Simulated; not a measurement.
Geometry relaxation, with input and output: CH₃AlOS

System: CH₃AlOS.
Method: RKS PBE-D4/def2-SVP.

Figures and captions count atoms from 1; the log counts them from 0 in places.

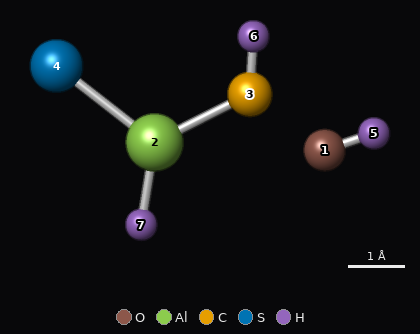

*The structure as given in the input (ball-and-stick view, seen on its broad side; atoms are numbered from 1 in the order of the input). Sticks mark near contacts.*

Bond lengths as drawn: Al–C 1.96 Å, Al–H 1.52 Å, Al–S 2.26 Å, C–H 1.06 Å and H–O 0.96 Å.

## Input file
```yaml
crystal:
  periodic: [false, false, false]
  atoms:
    - {symbol: O, position_ang: [-1.690830, 0.257009, -0.783564]}
    - {symbol: Al, position_ang: [1.134880, -0.823639, -0.071521]}
    - {symbol: C, position_ang: [-0.326412, 0.451125, 0.202525]}
    - {symbol: S, position_ang: [2.904945, -0.591105, 1.314264]}
    - {symbol: H, position_ang: [-2.467911, 0.811779, -0.743946]}
    - {symbol: H, position_ang: [-0.253039, 1.213528, 0.935299]}
    - {symbol: H, position_ang: [1.176185, -1.935543, -1.107071]}
basis:
  gaussian: {orbitals: def2-SVP}
hamiltonian: {xc: pbe, dispersion: d4}
relax: {f_tol: 0.03, max_steps: 250}
```

Run as:
```bash
dft run in.yaml --threads 2 --pin off --events-out ev --progress --plain --max-ram 4352MiB
```

## Output
```
Functional definition: PBE
  name "PBE"
  cite "Perdew, Burke & Ernzerhof, Phys. Rev. Lett. 77, 3865 (1996) doi:10.1103/PhysRevLett.77.3865"
  parent pbe
  parameter kappa = 0.804
  parameter beta = 0.06672455060314922
  exchange = pbe_x(kappa = kappa, mu = beta*pi^2/3)
  correlation = pbe_c(beta = beta)
873 factors; their error is unknown
mean field evaluation 1: about -20528.1762 eV, gradient 6.4e1 eV
mean field evaluation 2: about -20280.3915 eV, gradient 2.1e2 eV
mean field evaluation 4: about -20516.9279 eV, gradient 7.4e1 eV
mean field evaluation 8: about -20541.7886 eV, gradient 2.0e-1 eV
mean field evaluation 16: about -20529.0031 eV, gradient 3.7e1 eV
mean field evaluation 32: about -20541.3018 eV, gradient 8.0e0 eV
mean field -20541.78948401 eV, -754.8968398124 hartree, gradient 2.6e-5 eV, S^2 0.000000; 5 other end points of the search recorded, 0 dependent functions left out
the calculation of the forces begins
reference -20541.78951931 eV, -754.8968411095 hartree; 23, 23 occupied and 56, 56 virtual orbitals, 873 factors
relax step   1: F+E_penalty+E_count = -20541.91520591 eV  Δ(F+E_penalty+E_count) = +0.000e0 eV  max|allowed force component| = 5.506e0 eV/Å  Δτ_max = 0.0000 Å  (164 SCF iters, accepted)
these checks for a lower state are left out or cut short: starts, cluster_reference, orbital_swaps, neighbouring_geometries, increment
873 factors; their error is unknown
mean field -20543.25707754 eV, -754.9507728798 hartree, gradient 2.0e-5 eV, S^2 0.000000; 0 other end points of the search recorded, 0 dependent functions left out
[... from here on the field's lines of each further geometry are left out, up to the last ...]
relax step   2: F+E_penalty+E_count = -20543.38497548 eV  Δ(F+E_penalty+E_count) = -1.470e0 eV  max|allowed force component| = 3.677e0 eV/Å  Δτ_max = 0.1950 Å  (45 SCF iters, accepted)
relax step   3: F+E_penalty+E_count = -20543.34280291 eV  Δ(F+E_penalty+E_count) = +4.217e-2 eV  max|allowed force component| = 9.758e0 eV/Å  Δτ_max = 0.1946 Å  (38 SCF iters, rejected (line search))
relax step   4: F+E_penalty+E_count = -20544.08538510 eV  Δ(F+E_penalty+E_count) = -7.004e-1 eV  max|allowed force component| = 1.538e0 eV/Å  Δτ_max = 0.0964 Å  (41 SCF iters, accepted)
relax step   5: F+E_penalty+E_count = -20544.17545384 eV  Δ(F+E_penalty+E_count) = -9.007e-2 eV  max|allowed force component| = 5.659e-1 eV/Å  Δτ_max = 0.0997 Å  (35 SCF iters, accepted)
relax step   6: F+E_penalty+E_count = -20544.22409009 eV  Δ(F+E_penalty+E_count) = -4.864e-2 eV  max|allowed force component| = 4.615e-1 eV/Å  Δτ_max = 0.1362 Å  (38 SCF iters, accepted)
relax step   7: F+E_penalty+E_count = -20544.24952611 eV  Δ(F+E_penalty+E_count) = -2.544e-2 eV  max|allowed force component| = 1.924e-1 eV/Å  Δτ_max = 0.1179 Å  (38 SCF iters, accepted)
relax step   8: F+E_penalty+E_count = -20544.30703377 eV  Δ(F+E_penalty+E_count) = -5.751e-2 eV  max|allowed force component| = 4.022e-1 eV/Å  Δτ_max = 0.1483 Å  (43 SCF iters, accepted)
relax step   9: F+E_penalty+E_count = -20544.39327795 eV  Δ(F+E_penalty+E_count) = -8.624e-2 eV  max|allowed force component| = 7.479e-1 eV/Å  Δτ_max = 0.1969 Å  (36 SCF iters, accepted)
relax step  10: F+E_penalty+E_count = -20544.50037784 eV  Δ(F+E_penalty+E_count) = -1.071e-1 eV  max|allowed force component| = 6.939e-1 eV/Å  Δτ_max = 0.1909 Å  (35 SCF iters, accepted)
relax step  11: F+E_penalty+E_count = -20544.62152865 eV  Δ(F+E_penalty+E_count) = -1.212e-1 eV  max|allowed force component| = 3.329e-1 eV/Å  Δτ_max = 0.1924 Å  (31 SCF iters, accepted)
relax step  12: F+E_penalty+E_count = -20544.73080165 eV  Δ(F+E_penalty+E_count) = -1.093e-1 eV  max|allowed force component| = 3.338e-1 eV/Å  Δτ_max = 0.1950 Å  (36 SCF iters, accepted)
relax step  13: F+E_penalty+E_count = -20544.84772999 eV  Δ(F+E_penalty+E_count) = -1.169e-1 eV  max|allowed force component| = 2.749e-1 eV/Å  Δτ_max = 0.1952 Å  (30 SCF iters, accepted)
relax step  14: F+E_penalty+E_count = -20544.94324451 eV  Δ(F+E_penalty+E_count) = -9.551e-2 eV  max|allowed force component| = 3.478e-1 eV/Å  Δτ_max = 0.1939 Å  (30 SCF iters, accepted)
relax step  15: F+E_penalty+E_count = -20545.02115471 eV  Δ(F+E_penalty+E_count) = -7.791e-2 eV  max|allowed force component| = 3.516e-1 eV/Å  Δτ_max = 0.1950 Å  (35 SCF iters, accepted)
relax step  16: F+E_penalty+E_count = -20545.03985191 eV  Δ(F+E_penalty+E_count) = -1.870e-2 eV  max|allowed force component| = 2.115e-1 eV/Å  Δτ_max = 0.1069 Å  (30 SCF iters, accepted)
relax step  17: F+E_penalty+E_count = -20545.04367229 eV  Δ(F+E_penalty+E_count) = -3.820e-3 eV  max|allowed force component| = 1.413e-1 eV/Å  Δτ_max = 0.0168 Å  (29 SCF iters, accepted)
relax step  18: F+E_penalty+E_count = -20545.04430067 eV  Δ(F+E_penalty+E_count) = -6.284e-4 eV  max|allowed force component| = 3.312e-2 eV/Å  Δτ_max = 0.0068 Å  (30 SCF iters, accepted)
the calculation of the forces begins
reference -20544.89462623 eV, -755.0109516841 hartree; 23, 23 occupied and 56, 56 virtual orbitals, 873 factors
relax step  19: F+E_penalty+E_count = -20545.04435293 eV  Δ(F+E_penalty+E_count) = -5.226e-5 eV  max|allowed force component| = 1.013e-2 eV/Å  Δτ_max = 0.0030 Å  (24 SCF iters, accepted)
873 factors; their error is unknown
mean field evaluation 192: about -20544.8946 eV, gradient 1.2e-3 eV
```

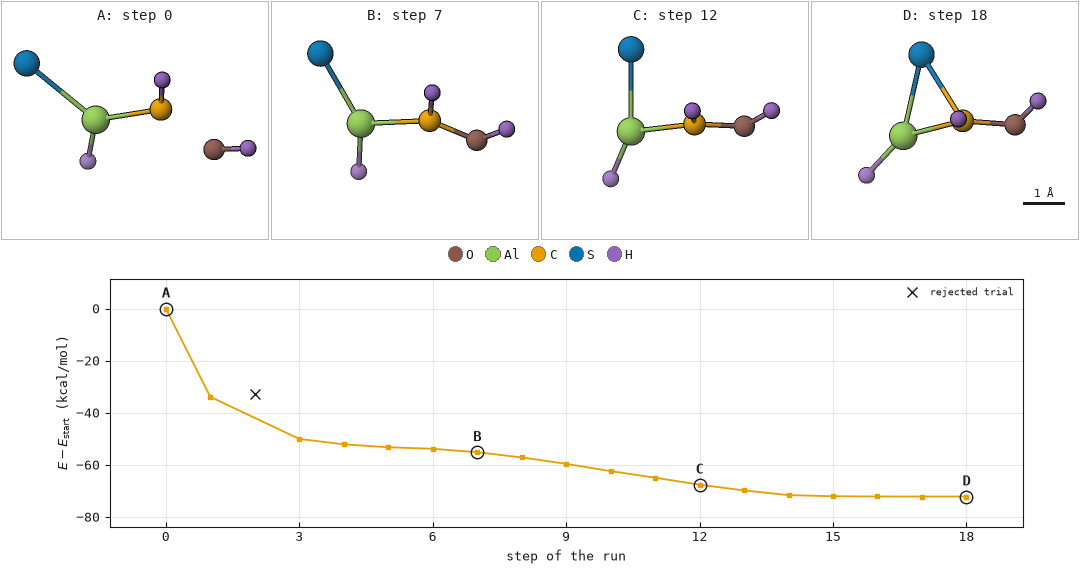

*Frames of the relaxation (ball-and-stick view, seen at a tilt) above the curves, on which the letters mark them (the first geometry is step 0 here and step 1 in the log).*

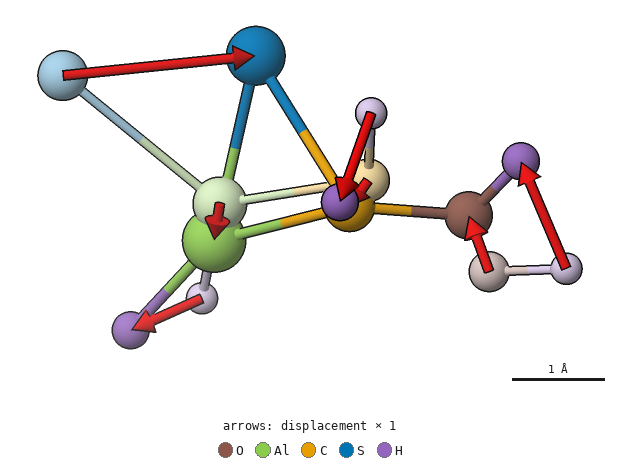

*Start (faint) and end (solid) with the displacements as red arrows, at true length (ball-and-stick view, seen at a tilt). The two geometries are laid on each other by the best rigid fit.*

S4 moves most after the best rigid fit: 2.12 Å. By element the largest moves are S 2.12 Å, H 1.27 Å, O 0.66 Å, Al 0.44 Å, C 0.35 Å. Among the contacts that change: C3–S4 3.573 → 2.047 Å, O1–C3 1.695 → 1.376 Å, Al2–S4 2.260 → 2.136 Å, Al2–H7 1.520 → 1.584 Å. New bonds form: C3–S4 (3.57 → 2.05 Å). Among the angles that change: C3–Al2–S4 115.6° → 60.0°, S4–Al2–H7 118.1° → 147.3°, C3–Al2–H7 126.3° → 152.7°. The energy falls by 72.2 kcal/mol in 18 geometry steps. The largest force component goes from 5.5 to 0.01 eV/Å. The line search rejected the trial step at point 2 (counted from 0) and went back. (Atoms are counted from 1 in the order of the input.)

```
mean field -20544.89459047 eV, -755.0109503700 hartree, gradient 5.6e-6 eV, S^2 0.000000; 1 other end points of the search recorded, 0 dependent functions left out
the calculation of the forces begins
reference -20544.89462623 eV, -755.0109516841 hartree; 23, 23 occupied and 56, 56 virtual orbitals, 873 factors
Total energy: -20545.04438869 eV, -755.0164553531 hartree
Atom 0 at    -1.481803     0.137207    -0.012587 Å, force     0.000333     0.002318    -0.000417 eV/Å
Atom 1 at     1.111073    -1.041088    -0.521444 Å, force    -0.003137     0.004480     0.006682 eV/Å
Atom 2 at    -0.132820     0.395147    -0.100407 Å, force    -0.007311    -0.003108     0.007547 eV/Å
Atom 3 at     0.984122    -0.286991     1.473387 Å, force    -0.000629     0.000811    -0.007173 eV/Å
Atom 4 at    -1.897892     0.790682     0.585988 Å, force     0.010130    -0.002432    -0.005027 eV/Å
Atom 5 at     0.123130     1.473300    -0.166394 Å, force    -0.001182     0.000349     0.001097 eV/Å
Atom 6 at     1.772008    -2.085103    -1.512557 Å, force     0.001796    -0.002418    -0.002709 eV/Å
Dipole moment:    -0.076582     0.170286    -0.271418 e Å
```

## Trajectory as extended XYZ (Å, eV, eV/Å), 19 frames, from step=1 to step=19
```
7
Properties=species:S:1:pos:R:3:forces:R:3 step=1 energy=-20541.91521
O    -1.6908    0.2570   -0.7836    5.5060  -1.0236   2.3520
Al    1.1349   -0.8236   -0.0715    1.4423   0.3193   1.2751
C    -0.3264    0.4511    0.2025   -3.6927  -2.0786  -4.1048
S     2.9049   -0.5911    1.3143   -1.4524   0.1899  -0.7674
H    -2.4679    0.8118   -0.7439   -0.6421   1.4847   0.9707
H    -0.2530    1.2135    0.9353   -0.8650   1.7775   1.1094
H     1.1762   -1.9355   -1.1071   -0.2962  -0.6693  -0.8351
7
Properties=species:S:1:pos:R:3:forces:R:3 step=2 energy=-20543.38498
O    -1.5630    0.2213   -0.7399    3.6463   0.3797   2.5042
Al    1.1530   -0.8406   -0.0731    1.0760   0.0114   0.7043
C    -0.3516    0.4132    0.1494   -3.6768  -0.6993  -2.8256
S     2.8114   -0.5368    1.3061   -0.8224   0.1428  -0.3881
H    -2.3193    0.8458   -0.6224    0.5195   0.1895   0.4920
H    -0.3898    1.2423    0.8831   -0.4500   0.2100  -0.0736
H     1.1372   -1.9620   -1.1573   -0.2926  -0.2342  -0.4133
7
Properties=species:S:1:pos:R:3:forces:R:3 step=3 energy=-20543.34280 accepted=F
O    -1.4034    0.2383   -0.6299   -9.7583  -1.3158  -6.9617
Al    1.1593   -0.8292   -0.0584    0.9042  -0.2230   0.3643
C    -0.4724    0.3798    0.0478    9.4852   1.4908   6.9587
S     2.7573   -0.5113    1.2969   -0.5319   0.2027  -0.1483
H    -2.1914    0.8498   -0.5411    0.2468  -0.0622   0.1001
H    -0.4752    1.2158    0.8079   -0.0109  -0.1117  -0.1133
H     1.1036   -1.9601   -1.1771   -0.3351   0.0191  -0.1998
7
Properties=species:S:1:pos:R:3:forces:R:3 step=4 energy=-20544.08538
O    -1.4923    0.2282   -0.6923    1.3747   0.0875   0.9014
Al    1.1963   -0.8505   -0.0560    0.2250  -0.1805  -0.0308
C    -0.3911    0.3780    0.0941   -1.5381  -0.0613  -0.9808
S     2.7553   -0.4892    1.3173   -0.2013   0.1956   0.0674
H    -2.2451    0.8601   -0.5625    0.4929   0.0186   0.3173
H    -0.4307    1.2168    0.8350   -0.1754  -0.0587  -0.1560
H     1.0854   -1.9603   -1.1896   -0.1778  -0.0013  -0.1185
7
Properties=species:S:1:pos:R:3:forces:R:3 step=5 energy=-20544.17545
O    -1.4629    0.2180   -0.6765    0.4935   0.1442   0.4283
Al    1.2053   -0.8814   -0.0920    0.1400   0.2313   0.3278
C    -0.3825    0.3757    0.0872   -0.4813  -0.2761  -0.5659
S     2.6826   -0.4276    1.3465   -0.2060   0.0595  -0.0650
H    -2.1993    0.8597   -0.5220    0.2561   0.0075   0.1768
H    -0.4250    1.2156    0.8269   -0.0776  -0.0832  -0.1260
H     1.0596   -1.9768   -1.2242   -0.1248  -0.0833  -0.1761
7
Properties=species:S:1:pos:R:3:forces:R:3 step=6 energy=-20544.22409
O    -1.4578    0.2066   -0.6597   -0.4615   0.0611  -0.1451
Al    1.2228   -0.8951   -0.1005    0.0650   0.0193   0.0027
C    -0.3583    0.3419    0.0312    0.2231   0.1045   0.2123
S     2.5845   -0.3531    1.4048   -0.0961  -0.0164  -0.0224
H    -2.1581    0.8702   -0.4379    0.1712  -0.1058   0.0142
H    -0.3721    1.1773    0.7741    0.0360  -0.0049  -0.0408
H     1.0167   -1.9648   -1.2660    0.0622  -0.0579  -0.0210
7
Properties=species:S:1:pos:R:3:forces:R:3 step=7 energy=-20544.24953
O    -1.4910    0.1858   -0.6117   -0.1924   0.0657   0.1033
Al    1.2312   -0.9028   -0.1377   -0.0102  -0.0036   0.0139
C    -0.3431    0.3398    0.0070    0.0652   0.1782  -0.0886
S     2.4794   -0.3430    1.4574   -0.0865  -0.0546  -0.0193
H    -2.1582    0.8735   -0.3681    0.0988  -0.1235   0.0077
H    -0.3059    1.2128    0.7063    0.0420  -0.0703  -0.0490
H     1.0654   -1.9831   -1.3072    0.0831   0.0081   0.0319
7
Properties=species:S:1:pos:R:3:forces:R:3 step=8 energy=-20544.30703
O    -1.5283    0.1478   -0.5367    0.2815   0.2248   0.2512
Al    1.2404   -0.8949   -0.1687    0.0225  -0.0840  -0.1420
C    -0.3053    0.3858   -0.0816   -0.4022   0.0512   0.0331
S     2.3610   -0.3879    1.5345   -0.2239  -0.0346  -0.0428
H    -2.1780    0.8398   -0.2554    0.1571  -0.2191   0.0195
H    -0.2340    1.2756    0.5938    0.0658   0.0214  -0.1826
H     1.1221   -1.9831   -1.3400    0.0992   0.0401   0.0635
7
Properties=species:S:1:pos:R:3:forces:R:3 step=9 energy=-20544.39328
O    -1.5508    0.1073   -0.4379    0.7479   0.4184   0.4358
Al    1.2536   -0.8912   -0.2215   -0.0699  -0.0607   0.0304
C    -0.2816    0.4122   -0.1351   -0.5000   0.0335   0.0082
S     2.1909   -0.4308    1.6096   -0.3674   0.0059  -0.2291
H    -2.1804    0.8046   -0.1267    0.1600  -0.2268  -0.0045
H    -0.1509    1.3710    0.4430   -0.0799  -0.2425  -0.2800
H     1.1969   -1.9901   -1.3854    0.1093   0.0724   0.0392
7
Properties=species:S:1:pos:R:3:forces:R:3 step=10 energy=-20544.50038
O    -1.5459    0.0890   -0.3457    0.6939   0.4223   0.2737
Al    1.2449   -0.9068   -0.2629   -0.1236  -0.1021  -0.1610
C    -0.2595    0.4281   -0.1844   -0.3293   0.0457   0.2644
S     2.0015   -0.4219    1.6318   -0.3335   0.0718  -0.1005
H    -2.1559    0.7900   -0.0101    0.1337  -0.1867   0.0337
H    -0.0866    1.4145    0.3424   -0.1292  -0.3562  -0.3670
H     1.2792   -2.0097   -1.4251    0.0879   0.1052   0.0566
7
Properties=species:S:1:pos:R:3:forces:R:3 step=11 energy=-20544.62153
O    -1.5244    0.0864   -0.2746    0.2400   0.1937   0.2866
Al    1.2356   -0.9329   -0.3067   -0.1485  -0.0101  -0.0840
C    -0.2375    0.4179   -0.1820    0.1145   0.1541   0.0326
S     1.8132   -0.3825    1.6346   -0.3215   0.0346  -0.0885
H    -2.1167    0.7859    0.0896    0.1081  -0.1276   0.0331
H    -0.0372    1.4378    0.2509   -0.0810  -0.3329  -0.2270
H     1.3448   -2.0294   -1.4658    0.0884   0.0882   0.0473
7
Properties=species:S:1:pos:R:3:forces:R:3 step=12 energy=-20544.73080
O    -1.4949    0.0744   -0.1877    0.0371   0.0653  -0.0038
Al    1.2232   -0.9437   -0.3519   -0.0526  -0.0502  -0.0056
C    -0.2092    0.4235   -0.2163    0.1015   0.0214   0.3338
S     1.6211   -0.3493    1.6282   -0.3043   0.0123  -0.2080
H    -2.0715    0.7807    0.1811    0.1277  -0.0652   0.1212
H     0.0064    1.4434    0.1818   -0.0118  -0.0431  -0.2543
H     1.4027   -2.0458   -1.4893    0.1025   0.0595   0.0167
7
Properties=species:S:1:pos:R:3:forces:R:3 step=13 energy=-20544.84773
O    -1.4739    0.0731   -0.1159   -0.0482  -0.0387   0.0765
Al    1.2041   -0.9789   -0.3859   -0.0973   0.0353  -0.0136
C    -0.1795    0.4074   -0.1781    0.2434   0.2178   0.1090
S     1.4294   -0.3201    1.6058   -0.2749  -0.0033  -0.1440
H    -2.0302    0.7813    0.2736    0.1182   0.0005   0.1239
H     0.0466    1.4732    0.0722   -0.0499  -0.2323  -0.1756
H     1.4812   -2.0527   -1.5256    0.1087   0.0207   0.0239
7
Properties=species:S:1:pos:R:3:forces:R:3 step=14 energy=-20544.94324
O    -1.4527    0.0754   -0.0485   -0.2098  -0.0332  -0.0793
Al    1.1814   -0.9928   -0.4319   -0.0060  -0.0891  -0.0124
C    -0.1531    0.4051   -0.1706    0.1686   0.2046   0.3478
S     1.2397   -0.3016    1.5706   -0.1672   0.0038  -0.2119
H    -1.9806    0.7841    0.3761    0.1560  -0.0105   0.0958
H     0.0759    1.4829   -0.0141   -0.0338  -0.1151  -0.1768
H     1.5671   -2.0700   -1.5356    0.0922   0.0395   0.0367
7
Properties=species:S:1:pos:R:3:forces:R:3 step=15 energy=-20545.02115
O    -1.4503    0.0933    0.0029   -0.3516   0.0332  -0.0785
Al    1.1419   -1.0359   -0.4750    0.0025  -0.0264  -0.1267
C    -0.1260    0.3943   -0.1076    0.2310   0.2609   0.1747
S     1.0553   -0.2720    1.5143    0.0021  -0.0377  -0.0739
H    -1.9382    0.7960    0.4825    0.1649  -0.0573   0.0369
H     0.1100    1.4863   -0.1165   -0.0652  -0.2455  -0.0804
H     1.6850   -2.0789   -1.5547    0.0162   0.0728   0.1479
7
Properties=species:S:1:pos:R:3:forces:R:3 step=16 energy=-20545.03985
O    -1.4755    0.1334    0.0023   -0.2081   0.2026   0.0724
Al    1.1071   -1.0425   -0.5249    0.0854  -0.0840  -0.0176
C    -0.1281    0.3979   -0.0968   -0.1092  -0.1412   0.0854
S     0.9749   -0.2865    1.4745    0.0657  -0.0155  -0.0687
H    -1.9087    0.8002    0.5852    0.2115  -0.1998  -0.1696
H     0.1246    1.4714   -0.1732    0.0284   0.1391   0.0009
H     1.7834   -2.0906   -1.5210   -0.0736   0.0987   0.0972
7
Properties=species:S:1:pos:R:3:forces:R:3 step=17 energy=-20545.04367
O    -1.4816    0.1399   -0.0102    0.0466  -0.1413  -0.1374
Al    1.1074   -1.0418   -0.5225    0.0238  -0.0236  -0.0283
C    -0.1335    0.3972   -0.1009    0.0264   0.0534   0.0154
S     0.9826   -0.2888    1.4718    0.0007   0.0132   0.0059
H    -1.8986    0.7870    0.5878   -0.0542   0.1376   0.1157
H     0.1250    1.4770   -0.1685   -0.0214  -0.0637   0.0103
H     1.7765   -2.0873   -1.5116   -0.0218   0.0244   0.0184
7
Properties=species:S:1:pos:R:3:forces:R:3 step=18 energy=-20545.04430
O    -1.4807    0.1378   -0.0148   -0.0331  -0.0094   0.0140
Al    1.1117   -1.0404   -0.5212   -0.0044   0.0001  -0.0076
C    -0.1324    0.3957   -0.0991    0.0220   0.0101  -0.0116
S     0.9849   -0.2854    1.4727   -0.0025  -0.0028   0.0129
H    -1.8993    0.7881    0.5858    0.0174  -0.0026  -0.0089
H     0.1238    1.4738   -0.1647   -0.0009   0.0026  -0.0005
H     1.7698   -2.0865   -1.5126    0.0015   0.0019   0.0017
7
Properties=species:S:1:pos:R:3:forces:R:3 step=19 energy=-20545.04435
O    -1.4818    0.1372   -0.0126    0.0003   0.0023  -0.0004
Al    1.1111   -1.0411   -0.5214   -0.0031   0.0045   0.0067
C    -0.1328    0.3951   -0.1004   -0.0073  -0.0031   0.0075
S     0.9841   -0.2870    1.4734   -0.0006   0.0008  -0.0072
H    -1.8979    0.7907    0.5860    0.0101  -0.0024  -0.0050
H     0.1231    1.4733   -0.1664   -0.0012   0.0003   0.0011
H     1.7720   -2.0851   -1.5126    0.0018  -0.0024  -0.0027
```

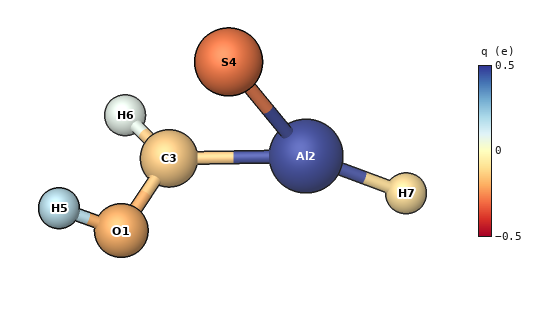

*Mulliken charges, as the colour of each atom (ball-and-stick view, seen at a tilt; atoms are numbered from 1 in the order of the input).*

By element: O −0.20, Al +0.48, C −0.15, S −0.28 and H −0.11 to +0.17 e.

## Key numbers

| quantity | value |
| --- | --- |
| outcome | converged |
| total energy | −20545.0444 eV |
| mean-field energy | −20544.8946 eV |
| dispersion energy | −0.1498 eV |
| SCF solution under orbital rotations | stable |
| largest force (length of the vector) at the end | 0.012 eV/Å |
| dipole moment | 1.58 D |
| hardware | 2 threads of Arm Neoverse V1, 23 GiB of memory available, shared host |
| wall time | 31 s (CPU time 57 s) |
| peak memory | 0.39 GiB |
